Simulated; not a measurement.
# GdInNi₄: which moments are parallel?

GdInNi₄ (space group F4̄3m, No. 216). Collinear spins, PBEsol+U. Arrows show the moments; their direction in space is only a way to draw them. Other atoms are drawn small. Thin lines mark a cell that repeats in the calculation.

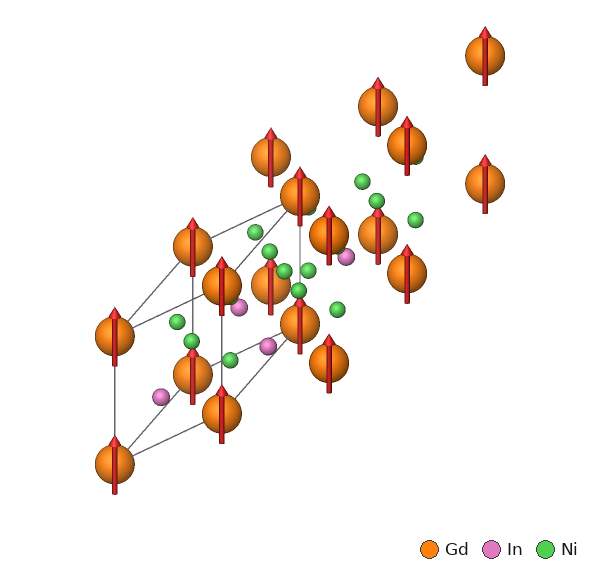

The Gd atoms carry 7.05 μB each, as the program attributes them to the atoms. The cell that ran holds one such atom, so the moments of all Gd atoms are parallel by construction. Whether this order is the lowest in energy takes runs of other orders to tell.

Run time: 2.1 min on 4 threads of Intel Xeon Platinum 8559C (Emerald Rapids), shared host (SCF, PBEsol+U, spin-polarised, GdInNi4, 6 atoms, k-mesh 10×10×10, cutoff 420 eV).
